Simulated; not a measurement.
Geometry relaxation, with input and output: SrTiO3 (part 1 of 4)

SrTiO3 (interface cell, 30 atoms in the cell), computed with DFT PBE, scalar-relativistic, plane waves, PAW, no spin polarisation.

The structure derives from an entry of the Crystallography Open Database. It belongs to a series of runs on one base structure; here: symmetric tilt boundary Sigma 3 (1 1 1), mirror on a plane, shift [0, 0]. Figures and captions count atoms from 1; the log counts them from 0 in places.

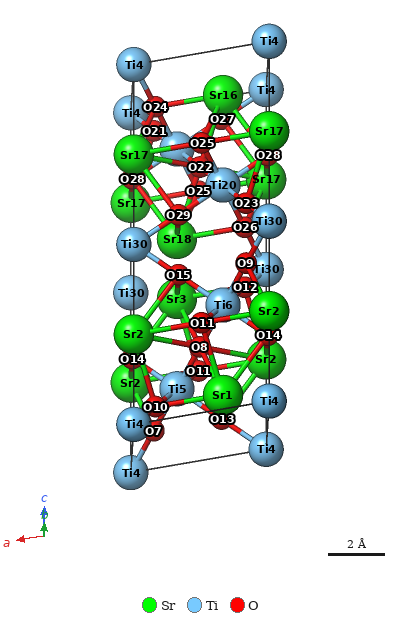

The input geometry (ball-and-stick view of the cell of the calculation, seen at an oblique angle; atoms are numbered from 1 in the order of the input). An atom can appear more than once, as a periodic image.

Input
```yaml
crystal:
  lattice:
    - [5.5669160892, 0.0, 0.0]
    - [-2.7834580446, 4.821090754, 0.0]
    - [0.0, 0.0, 13.6361038594]
  atoms:
    - { symbol: Sr, position: [0.3333333333, 0.6666666667, 0.0833333333] }
    - { symbol: Sr, position: [1.0, 1.0, 0.25] }
    - { symbol: Sr, position: [0.6666666667, 0.3333333333, 0.4166666667] }
    - { symbol: Ti, position: [0.0, 0.0, 0.0] }
    - { symbol: Ti, position: [0.6666666667, 0.3333333333, 0.1666666667] }
    - { symbol: Ti, position: [0.3333333333, 0.6666666667, 0.3333333333] }
    - { symbol: O, position: [0.8333333333, 0.1666666667, 0.0833333333] }
    - { symbol: O, position: [0.5, 0.5, 0.25] }
    - { symbol: O, position: [0.1666666667, 0.8333333333, 0.4166666667] }
    - { symbol: O, position: [0.8333333333, 0.6666666667, 0.0833333333] }
    - { symbol: O, position: [0.5, 0.0, 0.25] }
    - { symbol: O, position: [0.1666666667, 0.3333333333, 0.4166666667] }
    - { symbol: O, position: [0.3333333333, 0.1666666667, 0.0833333333] }
    - { symbol: O, position: [1.0, 0.5, 0.25] }
    - { symbol: O, position: [0.6666666667, 0.8333333333, 0.4166666667] }
    - { symbol: Sr, position: [0.3333333333, 0.6666666667, 0.9166666667] }
    - { symbol: Sr, position: [1.0, 1.0, 0.75] }
    - { symbol: Sr, position: [0.6666666667, 0.3333333333, 0.5833333333] }
    - { symbol: Ti, position: [0.6666666667, 0.3333333333, 0.8333333333] }
    - { symbol: Ti, position: [0.3333333333, 0.6666666667, 0.6666666667] }
    - { symbol: O, position: [0.8333333333, 0.1666666667, 0.9166666667] }
    - { symbol: O, position: [0.5, 0.5, 0.75] }
    - { symbol: O, position: [0.1666666667, 0.8333333333, 0.5833333333] }
    - { symbol: O, position: [0.8333333333, 0.6666666667, 0.9166666667] }
    - { symbol: O, position: [0.5, 0.0, 0.75] }
    - { symbol: O, position: [0.1666666667, 0.3333333333, 0.5833333333] }
    - { symbol: O, position: [0.3333333333, 0.1666666667, 0.9166666667] }
    - { symbol: O, position: [1.0, 0.5, 0.75] }
    - { symbol: O, position: [0.6666666667, 0.8333333333, 0.5833333333] }
    - { symbol: Ti, position: [0.0, 1.0, 0.5] }
basis:
  ecutwfc: 420
kpoints:
  mp_grid: { grid: [6, 6, 2] }
hamiltonian:
  xc: pbe
scf:
  occupations: { method: gaussian, width: 0.05 }
output:
  forces: true
  stress: true
  eigenvalues: true
  populations: true
  write_density: true
  write_potential: true
  elf: true
  volumetric_format: npy
relax:
  adjacent_minimum: "off"
  f_tol: 0.02
  max_steps: 60
  cell: { fix: [a, b, alpha, beta, gamma], stress_tol: 0.1 }
```

Launch command:
```bash
dft run input.yaml --threads 4 --pin off --max-ram 11264MiB --backend cpu --events-out ev --progress --plain --runs-dir out
```

The program's output
```
Engine: dft, aarch64-unknown-linux-gnu
Pseudopotentials: kind: paw
Pseudopotential: Sr, paw, valence charge 10, recommended cutoff 420 eV (normal), Sr.paw
Pseudopotential: Ti, paw, valence charge 12, recommended cutoff 420 eV (normal), Ti.paw
Pseudopotential: O, paw, valence charge 6, recommended cutoff 420 eV (normal), O.paw
Functional definition: PBE
  parameter kappa = 0.804
  parameter beta = 0.06672455060314922
  exchange = pbe_x(kappa = kappa, mu = beta*pi^2/3)
  correlation = pbe_c(beta = beta)
Crystal: 30 atoms, lattice volume = 365.974 Å³
Basis set: ecut = 420 eV, 7185 PW (Γ), exchange–correlation on 80×80×192 points (8 copies of the dense FFT grid, shifted against one another)
Bands: 150, of which v1, the nominal top of the filled ones, is band 120 counted from 1 (119 counted from 0)
Symmetry: 24 space group operations
Space group: P63/mmc (ITA 194), of the structure as read, at distance tolerance 7.2e-5 Å
k-points: 14 of 72
Non-local potential: Sr, projectors of the file, l = 0: 3, l = 1: 2, l = 2: 2
Non-local potential: Ti, projectors of the file, l = 0: 3, l = 1: 2, l = 2: 3, l = 3: 1
Non-local potential: O, projectors of the file, l = 0: 2, l = 1: 2, l = 2: 1
PAW form: soft (Blöchl's): semilocal exchange-correlation on the pseudo side does not see the compensation charge
PAW one-centre angular grid: Sr, 110 points (default); XC on 64 Gauss nodes
PAW one-centre angular grid: Ti, 590 points (default); XC on 64 Gauss nodes
PAW one-centre angular grid: O, 110 points (default); XC on 64 Gauss nodes
Initial density: superposition of atomic densities (neutral atoms: chi_scale 0, normalization atom), corrected by the library's trained network
Initial wavefunctions: pseudopotential atomic-orbital guess
Functional: x = pbe(κ = 0.804, μ = 0.2195149727645171), c = pbe(β = 0.06672455060314922)
SCF iter   1: F=—  HF=-46511.628947 eV  |F-HF|=—  |Δ(HF+E_count)|=         —  Δρ=1.94e-2  dr2=4.30e0  ethr=1.77e-3  ⟨swp⟩=8.6  Hψ=10719  notcnv=0  defer=45
preconditioner: auto → Resta (q_TF=auto, 2.543 Å⁻¹)  ε∞=5.9  [insulator: Δε(μ)=0.698 eV  Ē_g=11.804 eV  σ=0.050 eV  W_gap=1.00  n_scr=94 (ndim 8)  ℏωp=26.0 eV  f_vac=0.001  D(μ)=0.00/eV (n_scr^D=0)  ε∞_Penn≈5.9]
SCF iter   2: F=—  HF=-46511.113129 eV  |F-HF|=—  |Δ(HF+E_count)|=   5.16e-1  Δρ=8.62e-3  dr2=1.20e0  ethr=1.77e-3  ⟨swp⟩=1.2  Hψ=2426  notcnv=0  defer=207
SCF iter   3: F=—  HF=-46510.871112 eV  |F-HF|=—  |Δ(HF+E_count)|=   2.42e-1  Δρ=2.57e-3  dr2=9.60e-2  ethr=5.01e-4  ⟨swp⟩=2.9  Hψ=2571  notcnv=0  defer=326
SCF iter   4: F=—  HF=-46510.854221 eV  |F-HF|=—  |Δ(HF+E_count)|=   1.69e-2  Δρ=9.34e-4  dr2=3.75e-3  ethr=4.00e-5  ⟨swp⟩=2.2  Hψ=3179  notcnv=0  defer=323
SCF iter   5: F=—  HF=-46510.854570 eV  |F-HF|=—  |Δ(HF+E_count)|=   3.50e-4  Δρ=2.69e-4  dr2=2.61e-4  ethr=1.56e-6  ⟨swp⟩=2.0  Hψ=3251  notcnv=0  defer=323
SCF iter   6: F=—  HF=-46510.854623 eV  |F-HF|=—  |Δ(HF+E_count)|=   5.24e-5  Δρ=8.65e-5  dr2=2.67e-5  ethr=1.09e-7  ⟨swp⟩=2.0  Hψ=2660  notcnv=0  defer=323
SCF iter   7: F=—  HF=-46510.853739 eV  |F-HF|=—  |Δ(HF+E_count)|=   8.83e-4  Δρ=3.52e-5  dr2=3.31e-6  ethr=1.11e-8  ⟨swp⟩=2.0  Hψ=3515  notcnv=0  defer=323
SCF iter   8: F=—  HF=-46510.853740 eV  |F-HF|=—  |Δ(HF+E_count)|=   6.23e-7  Δρ=8.85e-6  dr2=3.20e-7  ethr=1.38e-9  ⟨swp⟩=2.0  Hψ=3081  notcnv=0  defer=323
SCF iter   9: F=-46510.853740 eV  HF=-46510.853740 eV  |F-HF|=6.66e-9  |Δ(HF+E_count)|=   1.88e-7  Δρ=2.30e-6  dr2=2.38e-8  ethr=4.17e-11  ⟨swp⟩=18.4  Hψ=18672  notcnv=0
SCF 1 converged in 9 iterations: F = -46510.853740 eV  dr2 = 2.38e-8
  greatest PAW one-centre occupation: 0.999 electrons in one spin orbital (limit 2), on the Ti atom at site 5 (counted from 0), in its partial waves of l = 0
relax step   1: F+E_penalty+E_count = -46510.85374000 eV  Δ(F+E_penalty+E_count) = +0.000e0 eV  max|allowed force component| = 1.197e1 eV/Å  Δτ_max = 0.0000 Å  P = +5.352 GPa  Ω = 365.974 Å³  fix = [a, b, alpha, beta, gamma]  reactions: a -6.272, b -6.272 GPa  (9 SCF iters, dr2 threshold 1.00e-7 eV, accepted)
Crystal: 30 atoms, lattice volume = 372.495 Å³
Basis set: ecut = 420 eV, 7295 PW (Γ), exchange–correlation on 80×80×192 points (8 copies of the dense FFT grid, shifted against one another)
Initial density: handed on by an earlier stage of this run
Initial wavefunctions: those handed on with the density
iter 1 solved again at ethr=1.18e-3 eV; its pass at ethr=3.10e-3 eV (dr2=2.84e0 eV) is discarded
SCF iter   1: F=—  HF=-46518.758767 eV  |F-HF|=—  |Δ(HF+E_count)|=         —  Δρ=1.74e-2  dr2=2.78e0  ethr=1.18e-3  ⟨swp⟩=4.1  Hψ=11026  notcnv=0
preconditioner: auto → Resta (q_TF=auto, 2.536 Å⁻¹)  ε∞=5.7  [insulator: Δε(μ)=1.289 eV  Ē_g=11.846 eV  σ=0.050 eV  W_gap=1.00  n_scr=94 (ndim 8)  ℏωp=25.8 eV  f_vac=0.010  D(μ)=0.00/eV (n_scr^D=0)  ε∞_Penn≈5.7]
SCF iter   2: F=—  HF=-46518.190701 eV  |F-HF|=—  |Δ(HF+E_count)|=   5.68e-1  Δρ=9.11e-3  dr2=8.47e-1  ethr=1.16e-3  ⟨swp⟩=3.3  Hψ=3462  notcnv=0  defer=36
SCF iter   3: F=—  HF=-46517.955747 eV  |F-HF|=—  |Δ(HF+E_count)|=   2.35e-1  Δρ=2.22e-3  dr2=1.91e-2  ethr=3.53e-4  ⟨swp⟩=4.1  Hψ=4193  notcnv=0  defer=70
SCF iter   4: F=—  HF=-46517.956166 eV  |F-HF|=—  |Δ(HF+E_count)|=   4.19e-4  Δρ=9.18e-4  dr2=2.68e-3  ethr=7.95e-6  ⟨swp⟩=2.0  Hψ=3831  notcnv=0  defer=88
SCF iter   5: F=—  HF=-46517.956000 eV  |F-HF|=—  |Δ(HF+E_count)|=   1.66e-4  Δρ=2.03e-4  dr2=2.09e-4  ethr=1.12e-6  ⟨swp⟩=2.1  Hψ=3127  notcnv=0  defer=88
SCF iter   6: F=—  HF=-46517.956123 eV  |F-HF|=—  |Δ(HF+E_count)|=   1.23e-4  Δρ=6.15e-5  dr2=1.48e-5  ethr=8.69e-8  ⟨swp⟩=2.0  Hψ=3396  notcnv=0  defer=88
SCF iter   7: F=-46517.956130 eV  HF=-46517.956130 eV  |F-HF|=4.27e-7  |Δ(HF+E_count)|=   7.53e-6  Δρ=2.19e-5  dr2=1.84e-6  ethr=1.25e-9  ⟨swp⟩=18.1  Hψ=23642  notcnv=0
SCF 2 converged in 7 iterations: F = -46517.956130 eV  dr2 = 1.84e-6
[... from here on the iterations of each SCF are left out, up to the last one ...]
relax step   2: F+E_penalty+E_count = -46517.95612966 eV  Δ(F+E_penalty+E_count) = -7.102e0 eV  max|allowed force component| = 3.676e0 eV/Å  Δτ_max = 0.1950 Å  P = -0.815 GPa  Ω = 372.495 Å³  energy of the carried Pulay correction = -2.267e-2 eV  fix = [a, b, alpha, beta, gamma]  reactions: a -5.851, b -5.851 GPa  (7 SCF iters, dr2 threshold 3.00e-6 eV, accepted)
Crystal: 30 atoms, lattice volume = 376.222 Å³
Basis set: ecut = 420 eV, 7355 PW (Γ), exchange–correlation on 80×80×192 points (8 copies of the dense FFT grid, shifted against one another)
preconditioner: auto → Resta (q_TF=auto, 2.531 Å⁻¹)  ε∞=5.8  [insulator: Δε(μ)=1.622 eV  Ē_g=11.757 eV  σ=0.050 eV  W_gap=1.00  n_scr=94 (ndim 8)  ℏωp=25.7 eV  f_vac=0.013  D(μ)=0.00/eV (n_scr^D=0)  ε∞_Penn≈5.8]
SCF 3 converged in 9 iterations: F = -46520.151837 eV  dr2 = 5.33e-7
  Residual-converged pass: ⟨swp⟩=1.1  Hψ=2158  notcnv=0  max |occ|·‖R‖ = 7.0e-9 eV (tolerance 1.0e-8 eV)  dr2=5.33e-7  dr2_onsite=2.71e-8  max |Δocc| = 1.2e-117
relax step   3: F+E_penalty+E_count = -46520.15183669 eV  Δ(F+E_penalty+E_count) = -2.196e0 eV  max|allowed force component| = 2.156e0 eV/Å  Δτ_max = 0.1231 Å  P = -2.183 GPa  Ω = 376.222 Å³  energy of the carried Pulay correction = -3.545e-2 eV  fix = [a, b, alpha, beta, gamma]  reactions: a -4.635, b -4.635 GPa  (9 SCF iters, dr2 threshold 3.00e-6 eV, accepted)
Crystal: 30 atoms, lattice volume = 377.732 Å³
Basis set: ecut = 420 eV, 7391 PW (Γ), exchange–correlation on 80×80×192 points (8 copies of the dense FFT grid, shifted against one another)
preconditioner: auto → Resta (q_TF=auto, 2.530 Å⁻¹)  ε∞=5.8  [insulator: Δε(μ)=1.765 eV  Ē_g=11.705 eV  σ=0.050 eV  W_gap=1.00  n_scr=94 (ndim 8)  ℏωp=25.6 eV  f_vac=0.022  D(μ)=0.00/eV (n_scr^D=0)  ε∞_Penn≈5.8]
SCF 4 converged in 9 iterations: F = -46520.820445 eV  dr2 = 4.41e-7
relax step   4: F+E_penalty+E_count = -46520.82044532 eV  Δ(F+E_penalty+E_count) = -6.686e-1 eV  max|allowed force component| = 1.058e0 eV/Å  Δτ_max = 0.1051 Å  P = -1.681 GPa  Ω = 377.732 Å³  energy of the carried Pulay correction = -4.060e-2 eV  fix = [a, b, alpha, beta, gamma]  reactions: a -3.312, b -3.312 GPa  (9 SCF iters, dr2 threshold 3.00e-6 eV, accepted)
Crystal: 30 atoms, lattice volume = 385.292 Å³
Basis set: ecut = 420 eV, 7547 PW (Γ), exchange–correlation on 80×80×192 points (8 copies of the dense FFT grid, shifted against one another)
preconditioner: auto → Resta (q_TF=auto, 2.521 Å⁻¹)  ε∞=5.8  [insulator: Δε(μ)=1.696 eV  Ē_g=11.568 eV  σ=0.050 eV  W_gap=1.00  n_scr=94 (ndim 8)  ℏωp=25.4 eV  f_vac=0.036  D(μ)=0.00/eV (n_scr^D=0)  ε∞_Penn≈5.8]
SCF 5 converged in 9 iterations: F = -46520.954163 eV  dr2 = 5.27e-7
  Residual-converged pass: ⟨swp⟩=1.0  Hψ=2156  notcnv=0  max |occ|·‖R‖ = 7.1e-9 eV (tolerance 1.0e-8 eV)  dr2=5.27e-7  dr2_onsite=1.87e-8  max |Δocc| = 1.7e-140
relax step   5: F+E_penalty+E_count = -46520.95416268 eV  Δ(F+E_penalty+E_count) = -1.337e-1 eV  max|allowed force component| = 1.909e-1 eV/Å  Δτ_max = 0.1064 Å  P = -3.646 GPa  Ω = 385.292 Å³  energy of the carried Pulay correction = -6.603e-2 eV  fix = [a, b, alpha, beta, gamma]  reactions: a -4.060, b -4.060 GPa  (9 SCF iters, dr2 threshold 3.00e-6 eV, accepted)
Crystal: 30 atoms, lattice volume = 380.211 Å³
Basis set: ecut = 420 eV, 7439 PW (Γ), exchange–correlation on 80×80×192 points (8 copies of the dense FFT grid, shifted against one another)
preconditioner: auto → Resta (q_TF=auto, 2.527 Å⁻¹)  ε∞=5.9  [insulator: Δε(μ)=1.749 eV  Ē_g=11.582 eV  σ=0.050 eV  W_gap=1.00  n_scr=94 (ndim 8)  ℏωp=25.5 eV  f_vac=0.030  D(μ)=0.00/eV (n_scr^D=0)  ε∞_Penn≈5.9]
SCF 6 converged in 8 iterations: F = -46521.020449 eV  dr2 = 6.93e-7
  Residual-converged pass: ⟨swp⟩=1.1  Hψ=2157  notcnv=0  max |occ|·‖R‖ = 7.1e-9 eV (tolerance 1.0e-8 eV)  dr2=6.93e-7  dr2_onsite=1.39e-8  max |Δocc| = 7.2e-143
relax step   6: F+E_penalty+E_count = -46521.02044913 eV  Δ(F+E_penalty+E_count) = -6.629e-2 eV  max|allowed force component| = 1.574e-1 eV/Å  Δτ_max = 0.0269 Å  P = -1.825 GPa  Ω = 380.211 Å³  energy of the carried Pulay correction = -4.899e-2 eV  fix = [a, b, alpha, beta, gamma]  reactions: a -3.285, b -3.285 GPa  (8 SCF iters, dr2 threshold 3.00e-6 eV, accepted)
Crystal: 30 atoms, lattice volume = 381.375 Å³
Basis set: ecut = 420 eV, 7487 PW (Γ), exchange–correlation on 80×80×192 points (8 copies of the dense FFT grid, shifted against one another)
preconditioner: auto → Resta (q_TF=auto, 2.526 Å⁻¹)  ε∞=5.9  [insulator: Δε(μ)=1.741 eV  Ē_g=11.567 eV  σ=0.050 eV  W_gap=1.00  n_scr=94 (ndim 8)  ℏωp=25.5 eV  f_vac=0.032  D(μ)=0.00/eV (n_scr^D=0)  ε∞_Penn≈5.9]
SCF 7 converged in 6 iterations: F = -46521.022390 eV  dr2 = 8.15e-7
relax step   7: F+E_penalty+E_count = -46521.02238975 eV  Δ(F+E_penalty+E_count) = -1.941e-3 eV  max|allowed force component| = 3.881e-2 eV/Å  Δτ_max = 0.0060 Å  P = -2.279 GPa  Ω = 381.375 Å³  energy of the carried Pulay correction = -5.292e-2 eV  fix = [a, b, alpha, beta, gamma]  reactions: a -3.431, b -3.431 GPa  (6 SCF iters, dr2 threshold 3.00e-6 eV, accepted)
Crystal: 30 atoms, lattice volume = 381.380 Å³
preconditioner: auto → Resta (q_TF=auto, 2.526 Å⁻¹)  ε∞=5.9  [insulator: Δε(μ)=1.746 eV  Ē_g=11.565 eV  σ=0.050 eV  W_gap=1.00  n_scr=94 (ndim 8)  ℏωp=25.5 eV  f_vac=0.032  D(μ)=0.00/eV (n_scr^D=0)  ε∞_Penn≈5.9]
SCF 8 converged in 6 iterations: F = -46521.022524 eV  dr2 = 1.21e-8
relax step   8: F+E_penalty+E_count = -46521.02252355 eV  Δ(F+E_penalty+E_count) = -1.338e-4 eV  max|allowed force component| = 5.827e-4 eV/Å  Δτ_max = 0.0012 Å  P = -2.272 GPa  Ω = 381.380 Å³  energy of the carried Pulay correction = -5.293e-2 eV  fix = [a, b, alpha, beta, gamma]  reactions: a -3.406, b -3.406 GPa  (6 SCF iters, dr2 threshold 9.41e-8 eV, accepted)
Initial wavefunctions: pseudopotential atomic-orbital guess (no wavefunctions were taken with the density)
preconditioner: auto → Resta (q_TF=auto, 2.526 Å⁻¹)  ε∞=5.9  [insulator: Δε(μ)=1.748 eV  Ē_g=11.565 eV  σ=0.050 eV  W_gap=1.00  n_scr=94 (ndim 8)  ℏωp=25.5 eV  f_vac=0.032  D(μ)=0.00/eV (n_scr^D=0)  ε∞_Penn≈5.9]
SCF 9 converged in 8 iterations: F = -46521.107354 eV  dr2 = 2.70e-10
relax step   9: F+E_penalty+E_count = -46521.10735422 eV  Δ(F+E_penalty+E_count) = -8.483e-2 eV  max|allowed force component| = 1.143e-3 eV/Å  Δτ_max = 0.0000 Å  P = -1.898 GPa  Ω = 381.380 Å³  fix = [a, b, alpha, beta, gamma]  reactions: a -3.205, b -3.205 GPa  stress off target by 7.16e-1 GPa on what of the cell is left free  SCF on the basis re-selected at this cell (its energy is not comparable with the rows above)  (8 SCF iters)
basis re-selected at this cell: Δ(F+E_penalty+E_count) = -8.483e-2 eV, ΔP = +0.373 GPa vs the last step (what re-selecting the basis moved, of the pressure what is left beyond the Pulay correction that the steps carried, after the strain that the cell walked since its last selection, with what the two solves' SCF thresholds leave and, on support functions, any second-order correction that the steps lacked; it is no measure of the basis error at this ecutwfc). This SCF's stress stands 7.16e-1 GPa from its target on what of the cell is left free (relax.cell.stress_tol is 1.00e-1 GPa) and its largest allowed force component is 1.14e-3 eV/Å (relax.f_tol is 2.00e-2 eV/Å): not within both, so this SCF does not close the relaxation
Crystal: 30 atoms, lattice volume = 382.229 Å³
Basis set: ecut = 420 eV, 7511 PW (Γ), exchange–correlation on 80×80×192 points (8 copies of the dense FFT grid, shifted against one another)
preconditioner: auto → Resta (q_TF=auto, 2.525 Å⁻¹)  ε∞=5.9  [insulator: Δε(μ)=1.741 eV  Ē_g=11.550 eV  σ=0.050 eV  W_gap=1.00  n_scr=94 (ndim 8)  ℏωp=25.5 eV  f_vac=0.033  D(μ)=0.00/eV (n_scr^D=0)  ε∞_Penn≈5.9]
SCF 10 converged in 6 iterations: F = -46521.106364 eV  dr2 = 3.85e-7
```

Time and hardware: a run of the PBE cell relaxation behind this (30 atoms in its input) needed 1.8 min of wall time on 4 threads of Intel Xeon 6975P-C (Granite Rapids), with a peak memory of 1.8 GiB. The host was shared, so the time is rough. The program was a development build.
